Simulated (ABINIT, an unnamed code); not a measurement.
# SrClF (P4/nmm): G0W0 with ABINIT, start to end

Wanted: ground state, empty states, screening and self-energy for SrClF (P4/nmm).

Program: ABINIT 10.8.3. Level of theory: LDA and many-body steps on it, plane waves. Results are calculated unless marked as measured.

## 1. The starting structure

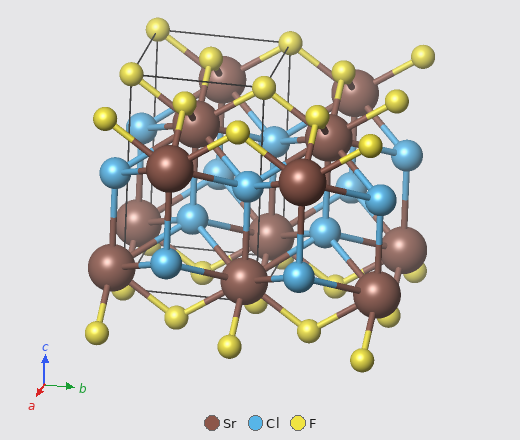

Start, viewed slightly off an axis; strontium brown, chlorine blue, fluorine yellow. 2×2×1 cells are drawn. Some periodic images of atoms are drawn too.

The cell and positions come from the Crystallography Open Database and are kept as given unless a step says otherwise.

## 2. Ground state

This step: ABINIT 10.8.3; DFT, LDA, plane waves, norm-conserving pseudopotentials.

The ground-state density comes first.

run.abi

```
acell 3*1.0 Angstrom
rprim 
  4.125900000000 0.000000000000 0.000000000000
  0.000000000000 4.125900000000 0.000000000000
  0.000000000000 0.000000000000 6.957900000000
ntypat 3
znucl 38 17 9
natom 6
typat 1 1 2 2 3 3
xred 
  0.500000000000 0.000000000000 0.201500000000
  0.000000000000 0.500000000000 0.798500000000
  0.500000000000 0.000000000000 0.642900000000
  0.000000000000 0.500000000000 0.357100000000
  0.000000000000 0.000000000000 0.000000000000
  0.500000000000 0.500000000000 0.000000000000
pp_dirpath "pseudos"
pseudos "Sr.upf, Cl.upf, F.upf"
ecut 36
ngkpt 6 6 4
nshiftk 1
shiftk 0 0 0
kptopt 1
chksymbreak 0
nband 31
occopt 1
tolvrs 1e-10
nstep 60
prtwf 0
optforces 0
optstress 0
indata_prefix "in"
outdata_prefix "out"
tmpdata_prefix "tmp"
```

Command:

```sh
> OMP_NUM_THREADS=1 mpirun -n 4 abinit run.abi > log
```

Numbers of over 12 decimals in the logs are rounded to 6 here.

Log:

```text
.Version 10.8.3 of ABINIT. v10.8.2 released Aug 2026.

 Symmetries : space group P4/n m m (#129); Bravais tP (primitive tetrag.)
================================================================================
 Values of the parameters that define the memory need of the present run
     intxc =       0    ionmov =       0      iscf =       7    lmnmax =       6
     lnmax =       6     mgfft =      72  mpssoang =       3    mqgrid =    3552
     natom =       6  nloc_mem =       1    nspden =       1   nspinor =       1
    nsppol =       1      nsym =      16    n1xccc =    2501    ntypat =       3
    occopt =       1   xclevel =       1
-    mband =          31        mffmem =           1         mkmem =           8
       mpw =        8281          nfft =      145800          nkpt =          30
================================================================================
  Rough estimation (10% accuracy) of disk space for files :
================================================================================

--------------------------------------------------------------------------------
------------- Echo of variables that govern the present computation ------------
--------------------------------------------------------------------------------
 -outvars: echo values of preprocessed input variables --------
            acell      1.8897261259E+00  1.8897261259E+00  1.8897261259E+00 Bohr

      chksymbreak           0
             ecut      3.60000000E+01 Hartree
-          fftalg         312

              ixc       -1012
              kpt      0.00000000E+00  0.00000000E+00  0.00000000E+00
                       1.66666667E-01  0.00000000E+00  0.00000000E+00
                       3.33333333E-01  0.00000000E+00  0.00000000E+00
                       5.00000000E-01  0.00000000E+00  0.00000000E+00
                       1.66666667E-01  1.66666667E-01  0.00000000E+00
                       3.33333333E-01  1.66666667E-01  0.00000000E+00
                       5.00000000E-01  1.66666667E-01  0.00000000E+00
                       3.33333333E-01  3.33333333E-01  0.00000000E+00
                       5.00000000E-01  3.33333333E-01  0.00000000E+00
   [... 19 further rows ...]
                       5.00000000E-01  3.33333333E-01  5.00000000E-01
                       5.00000000E-01  5.00000000E-01  5.00000000E-01
         kptrlatt        6    0    0      0    6    0      0    0    4
          kptrlen      4.67809261E+01
P           mkmem           8
            natom           6
            nband          31
            ngfft          45      45      72
             nkpt          30
            nstep          60
             nsym          16
           ntypat           3
              occ      2.000000  2.000000  2.000000  2.000000  2.000000  2.000000
                       2.000000  2.000000  2.000000  2.000000  2.000000  2.000000
                       2.000000  2.000000  2.000000  2.000000  2.000000  2.000000
                       2.000000  2.000000  2.000000  2.000000  2.000000  2.000000
                       0.000000  0.000000  0.000000  0.000000  0.000000  0.000000
                       0.000000
        optforces           0
        optstress           0
            prtwf           0
            rprim      4.1259000000E+00  0.0000000000E+00  0.0000000000E+00
[...]
spgroup         129

           tolvrs      1.00000000E-10

             xred      5.0000000000E-01  0.0000000000E+00  2.0150000000E-01
[...]
znucl       38.00000   17.00000    9.00000

================================================================================

 chkinp: Checking input parameters for consistency.

================================================================================
== DATASET  1 ==================================================================
-   mpi_nproc: 4, omp_nthreads: 1 (-1 if OMP is not activated)

--- !DatasetInfo
iteration_state: {dtset: 1, }
dimensions: {natom: 6, nkpt: 30, mband: 31, nsppol: 1, nspinor: 1, nspden: 1, mpw: 8281, }
cutoff_energies: {ecut:  36.0, pawecutdg:  -1.0, }
electrons: {nelect:   4.80000000E+01, charge:   0.00000000E+00, occopt:   1.00000000E+00, tsmear:   1.00000000E-02, }

 Real(R)+Recip(G) space primitive vectors, cartesian coordinates (Bohr,Bohr^-1):
 R(1)=  7.7968210  0.0000000  0.0000000  G(1)=  0.1282574  0.0000000  0.0000000
 R(2)=  0.0000000  7.7968210  0.0000000  G(2)=  0.0000000  0.1282574  0.0000000
 R(3)=  0.0000000  0.0000000 13.1485254  G(3)=  0.0000000  0.0000000  0.0760542
 Unit cell volume ucvol=  7.9930436E+02 bohr^3
 Angles (23,13,12)=  9.00000000E+01  9.00000000E+01  9.00000000E+01 degrees

 getcut: wavevector=  0.0000  0.0000  0.0000  ngfft=  45  45  72
         ecut(hartree)=     36.000   => boxcut(ratio)=   2.02740

--- Pseudopotential description ------------------------------------------------
- Sr Generated using ONCVPSP code by D. R. Hamann
- 38.00000  10.00000  180309                  znucl, zion, pspdat
12 -1012 2 -1 1812                            pspcod,pspxc,lmax,lloc,mmax
     nproj     2     2     2
  pspatm : epsatm=   12.22067766
         --- l  ekb(1:nproj) -->
[...]
pspatm: atomic psp has been read  and splines computed

- Cl Generated using ONCVPSP code by D. R. Hamann
- 17.00000   7.00000  180309                  znucl, zion, pspdat
12 -1012 2 -1 1016                            pspcod,pspxc,lmax,lloc,mmax
     nproj     2     2     2
  pspatm : epsatm=    8.88507506
         --- l  ekb(1:nproj) -->
[...]
pspatm: atomic psp has been read  and splines computed

- F Generated using ONCVPSP code by D. R. Hamann
-  9.00000   7.00000  201202                  znucl, zion, pspdat
12 -1012 2 -1 824                             pspcod,pspxc,lmax,lloc,mmax
     nproj     2     2     1
  pspatm : epsatm=    4.94580260
         --- l  ekb(1:nproj) -->
[...]
2   -2.364936
 pspatm: atomic psp has been read  and splines computed

   2.50094931E+03                                ecore*ucvol(ha*bohr**3)
--------------------------------------------------------------------------------

_setup2: Arith. and geom. avg. npw (full set) are    8244.243    8244.226

================================================================================

--- !BeginCycle
iteration_state: {dtset: 1, }
solver: {iscf: 7, nstep: 60, nline: 4, wfoptalg: 0, }
tolerances: {tolvrs: 1.00E-10, }

     iter   Etot(hartree)      deltaE(h)  residm     vres2
 ETOT  1  -150.82944247930    -1.508E+02 7.870E-02 8.336E+02
 ETOT  2  -150.87976397295    -5.032E-02 5.468E-03 4.096E+02
 ETOT  3  -151.04885202797    -1.691E-01 6.957E-03 1.173E+02
 ETOT  4  -151.05663213559    -7.780E-03 2.343E-03 2.633E+01
 ETOT  5  -151.05756347198    -9.313E-04 2.654E-03 4.402E-01
 ETOT  6  -151.05761030843    -4.684E-05 1.563E-03 9.709E-02
 ETOT  7  -151.05761402640    -3.718E-06 1.010E-03 1.979E-03
 ETOT  8  -151.05761412298    -9.659E-08 6.789E-04 1.398E-05
 ETOT  9  -151.05761412766    -4.675E-09 4.320E-04 3.547E-06
 ETOT 10  -151.05761412780    -1.412E-10 3.246E-04 2.985E-08
 ETOT 11  -151.05761412780     1.705E-12 2.547E-04 3.923E-10
 ETOT 12  -151.05761412779     2.359E-12 3.564E-04 1.968E-11

 At SCF step   12       vres2   =  1.97E-11 < tolvrs=  1.00E-10 =>converged.

--- !ResultsGS
iteration_state: {dtset: 1, }
comment   : Summary of ground state results
lattice_vectors:
- [  7.7968210,   0.0000000,   0.0000000, ]
- [  0.0000000,   7.7968210,   0.0000000, ]
- [  0.0000000,   0.0000000,  13.1485254, ]
lattice_lengths: [   7.79682,    7.79682,   13.14853, ]
lattice_angles: [ 90.000,  90.000,  90.000, ] # degrees, (23, 13, 12)
lattice_volume:   7.9930436E+02
convergence: {deltae:  2.359E-12, res2:  1.968E-11, residm:  3.564E-04, diffor:  0.000E+00, }
etotal    :  -1.51057614E+02
entropy   :   0.00000000E+00
fermie    :   9.51450738E-02
cartesian_stress_tensor: null
pressure_GPa: null
xred      :
- [  5.0000E-01,   0.0000E+00,   2.0150E-01, Sr]
- [  0.0000E+00,   5.0000E-01,   7.9850E-01, Sr]
- [  5.0000E-01,   0.0000E+00,   6.4290E-01, Cl]
- [  0.0000E+00,   5.0000E-01,   3.5710E-01, Cl]
- [  0.0000E+00,   0.0000E+00,   0.0000E+00,  F]
- [  5.0000E-01,   5.0000E-01,   0.0000E+00,  F]
cartesian_forces: null
force_length_stats: {min: null, max: null, mean: null, }

 Integrated electronic density in atomic spheres:
 ------------------------------------------------
 Atom  Sphere_radius  Integrated_density
[...]
================================================================================

 ----iterations are completed or convergence reached----

 Mean square residual over all n,k,spin=   18.990E-07; max=  35.643E-05
 reduced coordinates (array xred) for    6 atoms
[...]
0.000000000000      0.500000000000      0.798500000000
       0.500000000000      0.000000000000      0.642900000000
       0.000000000000      0.500000000000      0.357100000000
       0.000000000000      0.000000000000      0.000000000000
       0.500000000000      0.500000000000      0.000000000000
 rms dE/dt=  0.0000E+00; max dE/dt=  0.0000E+00; dE/dt below (all hartree)
    1       0.000000000000      0.000000000000      0.000000000000
    2       0.000000000000      0.000000000000      0.000000000000
    3       0.000000000000      0.000000000000      0.000000000000
    4       0.000000000000      0.000000000000      0.000000000000
    5       0.000000000000      0.000000000000      0.000000000000
    6       0.000000000000      0.000000000000      0.000000000000

 cartesian coordinates (angstrom) at end:
    1      2.062950     0.000000     1.402017
    2      0.000000     2.062950     5.555883
    3      2.062950     0.000000     4.473234
    4      0.000000     2.062950     2.484666
    5      0.000000     0.000000     0.000000
    6      2.062950     2.062950     0.000000
 length scales=  1.889726125908  1.889726125908  1.889726125908 bohr
              =  1.000000000000  1.000000000000  1.000000000000 angstroms
 prteigrs : about to open file out_EIG
 Fermi (or HOMO) energy (hartree) =   0.09515   Average Vxc (hartree)=  -0.37138
 Eigenvalues (hartree) for nkpt=  30  k points:
 kpt#   1, nband= 31, wtk=  0.00694, kpt=  0.0000  0.0000  0.0000 (reduced coord)
  -1.07249   -1.07082   -0.66210   -0.64723   -0.41491   -0.41418   -0.41418   -0.41028
  -0.40934   -0.40934   -0.35895   -0.35353   -0.01658   -0.01261   -0.01261   -0.00202
   0.02643    0.02643    0.04415    0.05953    0.05953    0.09348    0.09515    0.09515
   0.30145    0.30704    0.35750    0.37174    0.37873    0.39248    0.40819
 prteigrs : prtvol=0 or 1, do not print more k-points.

--- !EnergyTerms
iteration_state     : {dtset: 1, }
comment             : Components of total free energy in Hartree
kinetic             :  6.17882631804242E+01
hartree             :  3.51072335109214E+01
xc                  : -3.65366092181055E+01
Ewald energy        : -1.02783225096203E+02
psp_core            :  3.12890739158612E+00
local_psp           : -1.21231533727305E+02
non_local_psp       :  9.46934983088740E+00
total_energy        : -1.51057614127795E+02
total_energy_eV     : -4.11048708342778E+03
band_energy         : -1.24599612213031E+01

== END DATASET(S) ==============================================================
================================================================================

 -outvars: echo values of variables after computation  --------
           etotal     -1.5105761413E+02
            nband          31
             nkpt          30
          spgroup         129
 [... the other variables as echoed above ...]

 Calculation completed.
```

Elapsed: 99 s, on 4 MPI ranks of Arm Neoverse V1, shared host; peak memory 0.48 GiB; 6.6 min of CPU time.

Numbers from this step:

| Quantity | Value |
| --- | --- |
| total energy | -4110.4871 eV |
| gap | 5.614 eV |
| k of the valence top | 0, 0, 0 |
| k of the conduction bottom | 0, 0, 0 |
| least direct gap | 5.614 eV |

The gap is direct, at Γ.

(Part 1 of 3 ends here.)

[Paths, hosts, dates, memory and timing lines, banners, echoed tables and standing remarks are left out of the program output.]

[Logs are printed without paths, hosts, clocks, repeated set-up lines and the standing remarks that a program may print on its own settings, such as how far it seeks lower states.]

[Runs of the session that timed out or met a known fault of the program may be left out.]

[Hosts, paths, dates, database ids (printed as entryN), source tags and the programs' standing remarks are cut or masked in the printed files.]

[G0W0 gaps are taken among the corrected bands and points alone; a level outside them can change the order at an edge.]

[Where the unnamed code stands beside ABINIT at settings called matched, ABINIT's density can come from a denser mesh and the files from another edition; pairs whose starting gaps differed by over 0.03 eV were left out, so agreement reads better than it is.]
